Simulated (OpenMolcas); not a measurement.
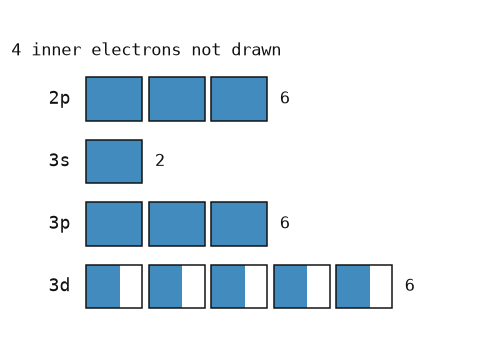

The outer shells of the leading configuration of the lowest level: a box for each of the 2l + 1 orbitals, shaded by the share of the shell that is filled, with the electron count at the right.

# Run report: Fe²⁺, multiconfigurational calculation (part 1 of 2)

System: Fe²⁺, among 6 point charges of −1.1 e at 1.83 Å, octahedron (Oh), whose field is part of the energies.
Method: state-averaged CASSCF, active space 6 electrons in the shell 3d, basis ANO-RCC-VDZP, DKH2 scalar Hamiltonian, spin-orbit coupling by RASSI with atomic mean-field integrals (OpenMolcas).

The input:
```
&GATEWAY
Coord
1

Fe 0.0 0.0 0.0
Basis=ANO-RCC-VDZP
Group=XYZ
NoMove
AngMom=0.0 0.0 0.0
AMFI
XField
3 Angstrom 0
1.830000 0.000000 0.000000 -1.100000
0.000000 1.830000 0.000000 -1.100000
0.000000 0.000000 1.830000 -1.100000
&SEWARD
&RASSCF
FileOrb=start.orb
Symmetry=1
Spin=5
nActEl=6 0 0
Inactive=3 6
Ras2=5 0
CIRoot=5 5 1
SDav=5
CIMx=300
Iter=120 100
PrWF=0.3
OrbListing=Nothing
MaxOrb=0
>>> COPY $Project.JobIph JOB001
&RASSCF
FileOrb=start.orb
Symmetry=1
Spin=3
nActEl=6 0 0
Inactive=3 6
Ras2=5 0
CIRoot=45 45 1
SDav=45
CIMx=300
Iter=120 100
PrWF=0.3
OrbListing=Nothing
MaxOrb=0
>>> COPY $Project.JobIph JOB002
&RASSCF
FileOrb=start.orb
Symmetry=1
Spin=1
nActEl=6 0 0
Inactive=3 6
Ras2=5 0
CIRoot=50 50 1
SDav=50
CIMx=300
Iter=120 100
PrWF=0.3
OrbListing=Nothing
MaxOrb=0
>>> COPY $Project.JobIph JOB003
&RASSI
NrOfJobIphs=3 5 45 50
1 2 3 4 5
1 2 3 4 5 6 7 8 9 10 11 12 13 14 15 16 17 18 19 20 21 22 23 24 25 26 27
28 29 30 31 32 33 34 35 36 37 38 39 40 41 42 43 44 45
1 2 3 4 5 6 7 8 9 10 11 12 13 14 15 16 17 18 19 20 21 22 23 24 25 26 27
28 29 30 31 32 33 34 35 36 37 38 39 40 41 42 43 44 45 46 47 48 49 50
IphNames
JOB001
JOB002
JOB003
EJob
SpinOrbit
DIPRint=1.0
SOCoupling=1000.0
Subsets=2
Property=9
'ANGMOM' 1 'ANGMOM' 2 'ANGMOM' 3 'MLTPL  1' 1 'MLTPL  1' 2 'MLTPL  1' 3
'AMFI' 1 'AMFI' 2 'AMFI' 3
SOProperty=3
'ANGMOM' 1 'ANGMOM' 2 'ANGMOM' 3
```

The file start.orb holds starting orbitals from an earlier step. A driver script formed the levels outside the program, from RASSI's spin-orbit matrix and the active-space energies, averaged over the components of each term or state.

Run as:
```bash
OMP_NUM_THREADS=1 MOLCAS_MEM=1689 MOLCAS_PROJECT=a pymolcas a.inp > a.log  # once for each step of the input, in one work folder
```

Output (extracts):
```
--- SEWARD ---
Basis set label: FE.ANO-RCC...5S4P2D1F.

      Electronic valence basis set:
      ------------------
      Associated Effective Charge  26.000000 au
      Associated Actual Charge     26.000000 au
      Nuclear Model: Point charge

      Shell  nPrim  nBasis  Cartesian Spherical Contaminant
         s      21       5        X
         p      15       4        X
         d      10       2                 X
         f       6       1                 X
                  Relativistic Douglas-Kroll-Hess integrals:
                    - DKH order of Hamiltonian: 2
                    - DKH order of Properties : 0
                  Atomic mean-field integrals
--- RASSCF ---
Wave function specifications:
      -----------------------------

      Number of closed shell electrons          18
      Number of electrons in active shells       6
      Max number of holes in RAS1 space          0
      Max nr of electrons in RAS3 space          0
      Number of inactive orbitals                9
      Number of active orbitals                  5
      Number of secondary orbitals              20
      Spin quantum number                      2.0
      State symmetry                             1
Orbital specifications:
      -----------------------

      Symmetry species                           1   2
                                                ag  au
      Frozen orbitals                            0   0
      Inactive orbitals                          3   6
      Active orbitals                            5   0
      RAS1 orbitals                              0   0
      RAS2 orbitals                              5   0
      RAS3 orbitals                              0   0
      Secondary orbitals                         7  13
      Deleted orbitals                           0   0
      Number of basis functions                 15  19
      Number of CSFs                             5
      Number of root(s) required                 5
      Iter CI   SX   CI       RASSCF       Energy    max ROT     max BLB   max BLB  Level Ln srch  Step   QN
          iter iter root      energy       change     param      element    value   shift minimum  type update
 Nr of preliminary CI iterations:   1
      Total energies have been shifted. Add                -1000.00 au
        1   1    5    0  -274.30339476    0.00E+00  -8.34E-02    6  13 1  1.75E-01*  0.31   0.00    SX    NO
        2   1    6    0  -274.33201859   -2.86E-02* -3.43E-02    6  12 2  1.39E-01*  0.48   0.00    SX    NO
        3   1    5    0  -274.34036824   -8.35E-03* -1.94E-02    4  10 2 -5.60E-02*  0.39   0.00    SX    NO
        4   1    5    0  -274.34224591   -1.88E-03* -1.01E-02    6  12 2  3.43E-02*  0.44   0.00    SX    NO
        5   1    5    0  -274.34284512   -5.99E-04* -3.36E-03    6  12 2 -1.79E-02*  0.41   0.65    QN   YES
        6   1    4    0  -274.34308186   -2.37E-04* -3.10E-04    6  13 1  6.60E-04*  0.42   1.01    QN   YES
        7   1    3    0  -274.34308259   -7.29E-07* -1.90E-04    8  15 1  2.17E-04*  0.42   1.61    LS   YES
        8   1    4    0  -274.34308271   -1.23E-07*  3.38E-05    6  12 2  1.05E-04*  0.42   1.00    QN   YES
        9   1    3    0  -274.34308272   -1.23E-08* -2.61E-06    4  11 1 -5.34E-06   0.42   1.05    QN   YES
       10   1    2    0  -274.34308272   -7.37E-11   3.22E-07    5  11 2 -1.80E-06   0.42   1.14    QN   YES
      Convergence after 10 iterations
       11   1    2    0  -274.34308272   -6.82E-13   3.22E-07    6  12 2 -2.61E-07   0.42   1.14    QN   YES
      Natural orbitals and occupation numbers for root  1
      sym 1:   1.000000   1.000000   1.000000   2.000000   1.000000
      Natural orbitals and occupation numbers for root  2
      sym 1:   1.000000   2.000000   1.000000   1.000000   1.000000
      Natural orbitals and occupation numbers for root  3
      sym 1:   2.000000   1.000000   1.000000   1.000000   1.000000
::    RASSCF root number  1 Total energy:  -1274.35274226
::    RASSCF root number  2 Total energy:  -1274.35274226
::    RASSCF root number  3 Total energy:  -1274.35274226
::    RASSCF root number  4 Total energy:  -1274.32859341
::    RASSCF root number  5 Total energy:  -1274.32859341
--- RASSCF ---
Wave function specifications:
      -----------------------------

      Number of closed shell electrons          18
      Number of electrons in active shells       6
      Max number of holes in RAS1 space          0
      Max nr of electrons in RAS3 space          0
      Number of inactive orbitals                9
      Number of active orbitals                  5
      Number of secondary orbitals              20
      Spin quantum number                      1.0
      State symmetry                             1
Orbital specifications:
      -----------------------

      Symmetry species                           1   2
                                                ag  au
      Frozen orbitals                            0   0
      Inactive orbitals                          3   6
      Active orbitals                            5   0
      RAS1 orbitals                              0   0
      RAS2 orbitals                              5   0
      RAS3 orbitals                              0   0
      Secondary orbitals                         7  13
      Deleted orbitals                           0   0
      Number of basis functions                 15  19
      Number of CSFs                            45
      Number of root(s) required                45
      Iter CI   SX   CI       RASSCF       Energy    max ROT     max BLB   max BLB  Level Ln srch  Step   QN
          iter iter root      energy       change     param      element    value   shift minimum  type update
 Nr of preliminary CI iterations:   1
      Total energies have been shifted. Add                -1000.00 au
        1   1    3    0  -274.18868147    0.00E+00   9.86E-03    8  15 1 -2.04E-02*  0.41   0.00    SX    NO
        2   1    5    0  -274.18936045   -6.79E-04* -2.65E-03    6  10 2 -1.93E-02*  0.39   0.00    SX    NO
        3   1    5    0  -274.18947595   -1.16E-04* -2.27E-03    6  10 2  5.91E-03*  0.40   0.00    SX    NO
        4   1    5    0  -274.18950645   -3.05E-05* -1.07E-03    6  10 2 -4.63E-03*  0.40   0.00    SX    NO
        5   1    5    0  -274.18951555   -9.10E-06*  4.23E-04    6  10 2  2.28E-03*  0.40   0.64    QN   YES
        6   1    3    0  -274.18951979   -4.24E-06*  1.18E-05    6  10 2 -4.74E-05   0.40   1.01    QN   YES
        7   1    3    0  -274.18951980   -3.52E-09  -3.46E-06    6  10 2 -1.59E-05   0.40   1.35    QN   YES
      Convergence after  7 iterations
        8   1    3    0  -274.18951980   -2.70E-10  -3.46E-06    6   7 2  1.63E-07   0.40   1.35    QN   YES
      Natural orbitals and occupation numbers for root  1
      sym 1:   1.703259   1.238194   0.860400   1.860352   0.337796
      Natural orbitals and occupation numbers for root  2
      sym 1:   1.846352   1.855009   0.167918   1.095142   1.035579
      Natural orbitals and occupation numbers for root  3
      sym 1:   1.246932   1.694835   0.347355   1.860406   0.850472
::    RASSCF root number  1 Total energy:  -1274.26195940
::    RASSCF root number  2 Total energy:  -1274.26195940
::    RASSCF root number  3 Total energy:  -1274.26195940
::    RASSCF root number  4 Total energy:  -1274.25364667
::    RASSCF root number  5 Total energy:  -1274.25364667
::    RASSCF root number  6 Total energy:  -1274.25364667
::    RASSCF root number  7 Total energy:  -1274.24660023
::    RASSCF root number  8 Total energy:  -1274.24660023
::    RASSCF root number  9 Total energy:  -1274.24660023
::    RASSCF root number 10 Total energy:  -1274.23861227
::    RASSCF root number 11 Total energy:  -1274.23861227
::    RASSCF root number 12 Total energy:  -1274.23331423
::    RASSCF root number 13 Total energy:  -1274.23331423
::    RASSCF root number 14 Total energy:  -1274.23331423
::    RASSCF root number 15 Total energy:  -1274.23177151
::    RASSCF root number 16 Total energy:  -1274.23177151
::    RASSCF root number 17 Total energy:  -1274.23177151
::    RASSCF root number 18 Total energy:  -1274.22185340
::    RASSCF root number 19 Total energy:  -1274.22045366
::    RASSCF root number 20 Total energy:  -1274.22045366
::    RASSCF root number 21 Total energy:  -1274.22045366
::    RASSCF root number 22 Total energy:  -1274.22025652
::    RASSCF root number 23 Total energy:  -1274.22025652
::    RASSCF root number 24 Total energy:  -1274.22025652
::    RASSCF root number 25 Total energy:  -1274.21335973
::    RASSCF root number 26 Total energy:  -1274.21335973
::    RASSCF root number 27 Total energy:  -1274.20482388
::    RASSCF root number 28 Total energy:  -1274.19929073
::    RASSCF root number 29 Total energy:  -1274.19929073
::    RASSCF root number 30 Total energy:  -1274.19929073
--- RASSCF ---
Wave function specifications:
      -----------------------------

      Number of closed shell electrons          18
      Number of electrons in active shells       6
      Max number of holes in RAS1 space          0
      Max nr of electrons in RAS3 space          0
      Number of inactive orbitals                9
      Number of active orbitals                  5
      Number of secondary orbitals              20
      Spin quantum number                      0.0
      State symmetry                             1
Orbital specifications:
      -----------------------

      Symmetry species                           1   2
                                                ag  au
      Frozen orbitals                            0   0
      Inactive orbitals                          3   6
      Active orbitals                            5   0
      RAS1 orbitals                              0   0
      RAS2 orbitals                              5   0
      RAS3 orbitals                              0   0
      Secondary orbitals                         7  13
      Deleted orbitals                           0   0
      Number of basis functions                 15  19
      Number of CSFs                            50
      Number of root(s) required                50
      Iter CI   SX   CI       RASSCF       Energy    max ROT     max BLB   max BLB  Level Ln srch  Step   QN
          iter iter root      energy       change     param      element    value   shift minimum  type update
 Nr of preliminary CI iterations:   1
      Total energies have been shifted. Add                -1000.00 au
        1   1    3    0  -274.11315535    0.00E+00  -4.63E-03    7  11 1 -8.90E-03*  0.40   0.00    SX    NO
        2   1    5    0  -274.11332090   -1.66E-04* -1.55E-03    4  12 2 -9.69E-03*  0.39   0.00    SX    NO
        3   1    5    0  -274.11335029   -2.94E-05*  1.18E-03    4  12 2  3.13E-03*  0.39   0.00    SX    NO
        4   1    5    0  -274.11335839   -8.10E-06*  6.03E-04    4  12 2 -2.42E-03*  0.39   0.00    SX    NO
        5   1    4    0  -274.11336093   -2.54E-06* -2.33E-04    4  12 2  1.23E-03*  0.39   0.64    QN   YES
        6   1    3    0  -274.11336218   -1.25E-06*  4.09E-06    4  12 2 -2.35E-05   0.39   1.00    QN   YES
        7   1    3    0  -274.11336218   -7.60E-10   1.32E-06    4  12 2 -7.29E-06   0.39   1.36    QN   YES
      Convergence after  7 iterations
        8   1    3    0  -274.11336218   -5.68E-11   1.32E-06    4   9 2  5.30E-08   0.39   1.36    QN   YES
      Natural orbitals and occupation numbers for root  1
      sym 1:   1.914093   1.914093   0.128860   1.914093   0.128860
      Natural orbitals and occupation numbers for root  2
      sym 1:   1.938070   1.360814   0.664183   1.588176   0.448757
      Natural orbitals and occupation numbers for root  3
      sym 1:   1.232597   1.943097   0.327468   1.711249   0.785588
::    RASSCF root number  1 Total energy:  -1274.22811188
::    RASSCF root number  2 Total energy:  -1274.21539310
::    RASSCF root number  3 Total energy:  -1274.21539310
::    RASSCF root number  4 Total energy:  -1274.21539310
::    RASSCF root number  5 Total energy:  -1274.20280288
::    RASSCF root number  6 Total energy:  -1274.20280288
::    RASSCF root number  7 Total energy:  -1274.20280288
::    RASSCF root number  8 Total energy:  -1274.19428985
::    RASSCF root number  9 Total energy:  -1274.19428985
::    RASSCF root number 10 Total energy:  -1274.19083263
::    RASSCF root number 11 Total energy:  -1274.18618610
::    RASSCF root number 12 Total energy:  -1274.18595960
::    RASSCF root number 13 Total energy:  -1274.18595960
::    RASSCF root number 14 Total energy:  -1274.18595960
::    RASSCF root number 15 Total energy:  -1274.18471856
::    RASSCF root number 16 Total energy:  -1274.18471856
::    RASSCF root number 17 Total energy:  -1274.18471856
::    RASSCF root number 18 Total energy:  -1274.17487193
::    RASSCF root number 19 Total energy:  -1274.17487193
::    RASSCF root number 20 Total energy:  -1274.16864062
::    RASSCF root number 21 Total energy:  -1274.16864062
::    RASSCF root number 22 Total energy:  -1274.16864062
::    RASSCF root number 23 Total energy:  -1274.15341870
::    RASSCF root number 24 Total energy:  -1274.15341870
::    RASSCF root number 25 Total energy:  -1274.15341870
::    RASSCF root number 26 Total energy:  -1274.15130378
::    RASSCF root number 27 Total energy:  -1274.13351594
::    RASSCF root number 28 Total energy:  -1274.13351594
::    RASSCF root number 29 Total energy:  -1274.11770315
::    RASSCF root number 30 Total energy:  -1274.11244503
```

(Continued in part 2.) Outcome of the run: converged.

Run time: the OpenMolcas run behind this needed 16 s (wall time) on one thread (processor not recorded).
